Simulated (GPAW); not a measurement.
# Cost against accuracy in the optics of BaO, part 2 of 2

Settings are changed, step by step, from a base run on BaO. The cell comes from an older database entry, whose edges can differ from later determinations, mostly by under a per cent.

GPAW 26.7.0; DFT, LDA, plane-wave PAW (GPAW data sets), scalar-relativistic, RPA, optical limit.

So far, electronic dielectric constant ε∞, mean over x, y and z (by symmetry where fewer were run): step 4 (dielectric function, RPA) 4.18.

The database entry behind the starting cell differs from later determinations by our own check (about 0.7 % short), so it need not match the best structure at ambient conditions.

## 8. Fewer bands

The geometry of step 4 again, with the band count changed.

How many empty bands does the window need?

Input file df.py:

```python
from gpaw.response.df import DielectricFunction

df = DielectricFunction('full.gpw', frequencies={'type': 'nonlinear', 'domega0': 0.03, 'omega2': 8},
                        ecut=80,
                        eta=0.1,
                        nbands=15,
                        txt='df.txt')
for direction in ['x']:
    df.get_dielectric_function(xc='RPA', direction=direction, filename=f'df_{direction}.csv')
```

The run is started by

```console
$ OMP_NUM_THREADS=1 python df.py
```

Numbers of over 12 decimals in the logs are rounded to 6 here.

What it wrote:

```text
Using integrator: PointIntegrator
NonLinearFrequencyDescriptor(from 0.000 to 41.107 eV, 439 points)
Nonperiodic BCs:  [False False False]
Using integrator: PointIntegrator
NonLinearFrequencyDescriptor(from 0.000 to 41.107 eV, 439 points)
Nonperiodic BCs:  [False False False]

Calculating chi0 body with:
    Ground state adapter containing:
    Number of spins: 1
    Number of kpoints: 4096
    Number of irreducible kpoints: 145
    Number of completely occupied states: 8
    Number of partially occupied states: 8

    Linear response parametrization:
    q_c: [0.0, 0.0, 0.0]
[...]
Calculating chi0 optical extensions with:
    Ground state adapter containing:
    Number of spins: 1
    Number of kpoints: 4096
    Number of irreducible kpoints: 145
    Number of completely occupied states: 8
    Number of partially occupied states: 8

    Linear response parametrization:
    Number of frequency points: 439
    Planewave cutoff: 80.0
    Number of bands: 15
    Number of planewaves: 65
    Broadening (eta): 0.1
Integrating chi0 head and wings.

Symmetries of q_c:
    Direct symmetries (Uq -> q): 48
    Indirect symmetries (TUq -> q): 0
In total 48 allowed symmetries.

145 groups of equivalent kpoints. 96.4599609375% reduction.

Integral kind: spectral function wings
```

The job ended after 8.2 s (1 thread of Arm Neoverse V2, shared host; peak memory 0.31 GiB).

Read-outs, printed or worked out from the files:

```
electronic dielectric constant ε∞, mean over x, y and z (by symmetry where fewer were run) : 4.084
main peak of Im epsilon, first axis                                                        : 7.705 eV
```

The runs together. Im ε against photon energy; read off at these points:

| photon energy (eV) | base run | fewer bands |
| --- | --- | --- |
| 0.0 | 0 | 0 |
| 1.0 | 0.0235 | 0.0239 |
| 2.0 | 0.295 | 0.300 |
| 3.0 | 0.879 | 0.900 |
| 4.0 | 1.16 | 1.19 |
| 5.0 | 2.14 | 2.18 |
| 6.0 | 3.14 | 3.19 |
| 6.4 | 4.39 | 4.45 |
| 7.0 | 3.75 | 3.79 |
| 7.7 | 6.00 | 6.09 |
| 8.0 | 5.46 | 5.59 |
| 9.0 | 3.66 | 3.78 |
| 10.0 | 2.18 | 2.31 |
| 11.0 | 0.903 | 0.982 |
| 12.0 | 1.40 | - |
| 13.0 | 1.34 | - |
| 14.0 | 1.20 | - |
| 15.0 | 1.51 | - |
| 15.4 | 1.69 | - |
| 16.0 | 1.35 | - |
| 17.0 | 1.51 | - |
| 18.0 | 1.20 | - |
| 19.0 | 1.53 | - |
| 20.0 | 1.37 | - |
| 21.0 | 1.70 | - |
| 21.8 | 2.93 | - |
| 22.0 | 2.60 | - |
| 23.0 | 1.37 | - |
| 24.0 | 0.987 | - |

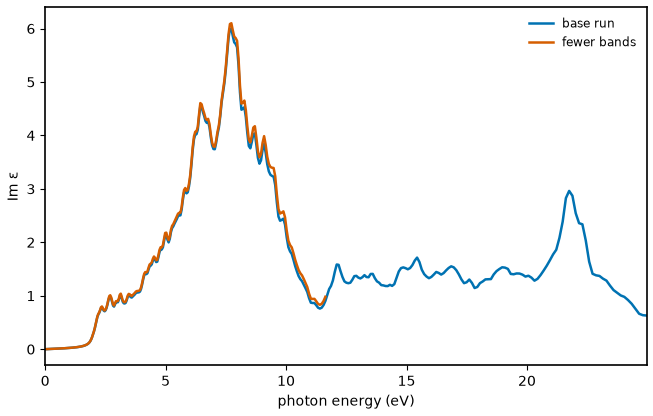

Im ε against photon energy.

ε∞ goes from 4.18 to 4.08 and the main peak hardly moves (7.700 to 7.705 eV), at about the same cost with the bands' step included (this step alone took 8.2 s, against 15 s).

## 9. Coarser mesh, 8×8×8

A change of the response mesh tests the sum over the zone.

This step: DFT, LDA, plane-wave PAW (GPAW data sets), scalar-relativistic, bands at fixed density (GPAW 26.7.0).

Input file nscf.py:

```python
from ase.dft.bandgap import bandgap
from gpaw import GPAW, FermiDirac

calc = GPAW('gs.gpw').fixed_density(kpts={'size': (8, 8, 8), 'gamma': True}, nbands=36, convergence={'bands': 30},
                                    occupations=FermiDirac(0.001), txt='nscf.txt')
print('gap (eV)', bandgap(calc, output=None)[0])
print('direct gap (eV)', bandgap(calc, direct=True, output=None)[0])
print('top band over the Fermi level (eV)', min(calc.get_eigenvalues(kpt=k)[29] for k in range(len(calc.get_ibz_k_points()))) - calc.get_fermi_level())
calc.write('full.gpw', mode='all')
```

The run is started by

```console
$ OMP_NUM_THREADS=1 python nscf.py
```

What it wrote:

```text
Diagonalizing LCAO Hamiltonian
Converting LCAO to pw mode
convergence criteria:
- Maximum integral of absolute [eigenst]ate change: 4e-08 eV^2 / valence electron
maximum number of iterations: 150

SCF iterations
|iter     |      energy | eigst |  dens |
|iter:   1||             | +3.43 |       |
|iter:   2||             | +1.92 |       |
|iter:   3||             | +0.22 |       |
[...]
|iter:   8||             | -5.51 |       |
|iter:   9||             | -6.73 |       |
|iter:  10||             | -7.45c|       |
SCF steps: 10
  __  _  _
 | _ |_)|_||  |
 |__||  | ||/\| - 26.7.0

Versions:
  Python: 3.12.14
  ASE:    3.29.0
  Numpy:  2.5.5
  Scipy:  1.18.1
  Libxc:  7.0.0

Input parameters:
  mode=PW(ecut=500.0),
  convergence={'bands': 30},
  gpts=array([21, 21, 21]),
  kpts=MonkhorstPack(size=(8, 8, 8), gamma=True),
  maxiter=150,
  nbands=36,
  occupations=Occupations(name='fermi-dirac', width=0.001, fixmagmom=False),
  parallel={},
  xc=XC(name='LDA')

--- standard output ---
gap (eV) 1.777239
direct gap (eV) 1.777239
top band over the Fermi level (eV) 27.065359
```

The job ended after 20 s (1 thread; peak memory 0.16 GiB).

Against step 3 (now k-mesh 8×8×8), the gap on the k-mesh stays at 1.78 eV.

## 10. Dielectric function on the coarser mesh, 8×8×8

This step: DFT, LDA, plane-wave PAW (GPAW data sets), scalar-relativistic, RPA, optical limit (GPAW 26.7.0).

df.py: that of step 8 with these lines changed.

```diff
@@ -5,3 +5,3 @@
                         eta=0.1,
-                        nbands=15,
+                        nbands=30,
                         txt='df.txt')
```

The run is started by

```console
$ OMP_NUM_THREADS=1 python df.py
```

What it wrote:

```text
Using integrator: PointIntegrator
NonLinearFrequencyDescriptor(from 0.000 to 58.991 eV, 486 points)
Nonperiodic BCs:  [False False False]
Using integrator: PointIntegrator
NonLinearFrequencyDescriptor(from 0.000 to 58.991 eV, 486 points)
Nonperiodic BCs:  [False False False]

Calculating chi0 body with:
    Ground state adapter containing:
    Number of spins: 1
    Number of kpoints: 512
    Number of irreducible kpoints: 29
    Number of completely occupied states: 8
    Number of partially occupied states: 8

    Linear response parametrization:
    q_c: [0.0, 0.0, 0.0]
[...]
Calculating chi0 optical extensions with:
    Ground state adapter containing:
    Number of spins: 1
    Number of kpoints: 512
    Number of irreducible kpoints: 29
    Number of completely occupied states: 8
    Number of partially occupied states: 8

    Linear response parametrization:
    Number of frequency points: 486
    Planewave cutoff: 80.0
    Number of bands: 30
    Number of planewaves: 65
    Broadening (eta): 0.1
Integrating chi0 head and wings.

Symmetries of q_c:
    Direct symmetries (Uq -> q): 48
    Indirect symmetries (TUq -> q): 0
In total 48 allowed symmetries.

29 groups of equivalent kpoints. 94.3359375% reduction.

Integral kind: spectral function wings
```

Run time: 4.8 s. Hardware: 1 thread; peak memory 0.3 GiB.

This step gave:

| Property | Result |
| --- | --- |
| electronic dielectric constant ε∞, mean over x, y and z (by symmetry where fewer were run) | 4.189 |

The sum runs over mesh points 0.25 Å⁻¹ apart with no interpolation, so peaks are partly noise of the mesh and static values carry its error.

The Im ε has structure finer than the step of the table below, so its rows give means over 1 eV, whole bins alone (the curve runs from 0 to 25.0 eV). Peaks (eV: height): base run 6.4: 4.55, 7.7: 6.00, 21.8: 2.96; dielectric function on the coarser mesh, 8×8×8 5.6: 3.62, 6.6: 5.14, 7.7: 8.07, 8.2: 5.80, 8.9: 3.96, 9.5: 4.18, 22.0: 2.66.

The runs together. Im ε against photon energy; means over each step:

| photon energy (eV) | base run | dielectric function on the coarser mesh, 8×8×8 |
| --- | --- | --- |
| 1 | 0.0257 | 0.0271 |
| 2 | 0.371 | 0.359 |
| 3 | 0.899 | 0.992 |
| 4 | 1.25 | 1.12 |
| 5 | 2.02 | 2.00 |
| 6 | 3.38 | 3.30 |
| 7 | 4.26 | 4.29 |
| 8 | 5.10 | 5.35 |
| 9 | 3.62 | 3.48 |
| 10 | 2.15 | 2.22 |
| 11 | 1.000 | 0.925 |
| 12 | 1.25 | 1.34 |
| 13 | 1.33 | 1.28 |
| 14 | 1.25 | 1.28 |
| 15 | 1.52 | 1.40 |
| 16 | 1.42 | 1.52 |
| 17 | 1.42 | 1.38 |
| 18 | 1.25 | 1.21 |
| 19 | 1.46 | 1.45 |
| 20 | 1.36 | 1.45 |
| 21 | 1.75 | 1.80 |
| 22 | 2.54 | 2.38 |
| 23 | 1.39 | 1.52 |
| 24 | 0.974 | 0.905 |

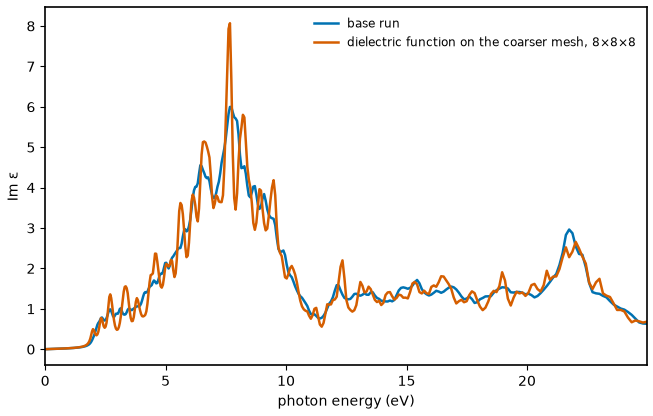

Im ε, plotted against photon energy.

ε∞ hardly moves (4.185 to 4.189), in 22 % of the base run's time with the bands' step included (this step alone took 4.8 s, against 15 s).

## 11. The ladder

Missteps, static runs and runs along another axis are left out of this table.

Times include the step that made the bands; memory is that of the last step alone.

Times are for 1 thread of Arm Neoverse V2, shared host. Results by setting:

| no. | run | electronic dielectric constant ε∞, mean over x, y and z (by symmetry where fewer were run) | time | memory (GiB) |
| --- | --- | --- | --- | --- |
| 1 | dielectric function, RPA | 4.185 | 1.9 min | 0.32 |
| 2 | bootstrap kernel with scissors of 1.5 eV | 4.358 | 1.9 min | 0.32 |
| 3 | broadening, 0.5 eV | 4.162 | 1.9 min | 0.32 |
| 4 | fewer bands | 4.084 | 1.8 min | 0.31 |
| 5 | dielectric function on the coarser mesh, 8×8×8 (k not converged) | 4.189 | 25 s | 0.3 |

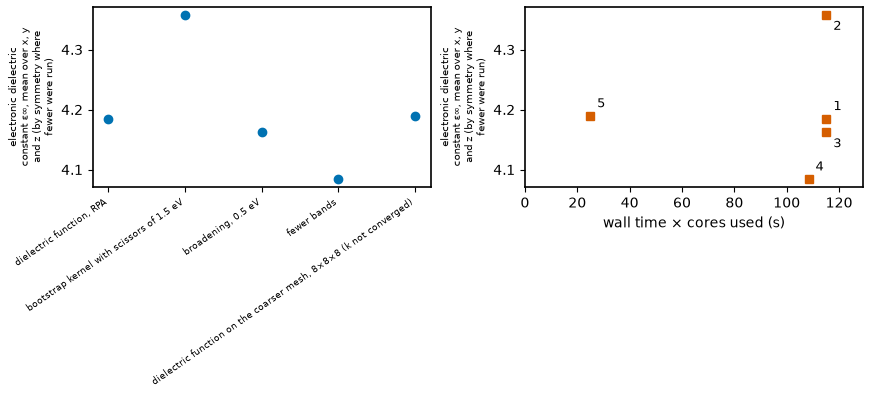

The series as plots; the last panel sets the first result against cost, with the runs numbered as in the table.

## 12. What came out

* electronic dielectric constant ε∞, mean over x, y and z (by symmetry where fewer were run) (RPA): 4.18
* main peak of Im epsilon, first axis: 7.70 eV

ε∞, missteps apart, moves most in “bootstrap kernel with scissors of 1.5 eV” (+4 %) and “fewer bands” (-2 %). It changes by under 1 % in “broadening, 0.5 eV” and “dielectric function on the coarser mesh, 8×8×8”. On the mesh the gap is 1.78 eV and the least direct gap 1.78 eV. Across the runs of step 11 the electronic dielectric constant ε∞, mean over x, y and z (by symmetry where fewer were run) runs from 4.08 (fewer bands) to 4.36 (bootstrap kernel with scissors of 1.5 eV), while the wall time spans a factor of 4.6. In the base spectrum excitons and phonon-assisted transitions are missing; LDA gaps are as a rule too small, which pulls the onset down and ε∞ up. Long-range and bootstrap kernels model the attraction of electron and hole only roughly. Spin-orbit coupling is left out although heavy atoms are present. The sum runs over mesh points, so small or evenly spaced maxima can still be ripples of the mesh. In this version of GPAW the matrix elements of the optical limit are incomplete, which can lower ε − 1 by up to a tenth where first-row anions or d states rule, and shift it by more in d metals.

[Machine, clock and banner lines and Python warnings are left out of the logs.]

[Logs are printed without paths, hosts, clocks, repeated set-up lines and the standing remarks that a program may print on its own settings, such as how far it seeks lower states.]

[Hosts, paths, dates, database ids (printed as entryN), source tags and the programs' standing remarks are cut or masked in the printed files.]
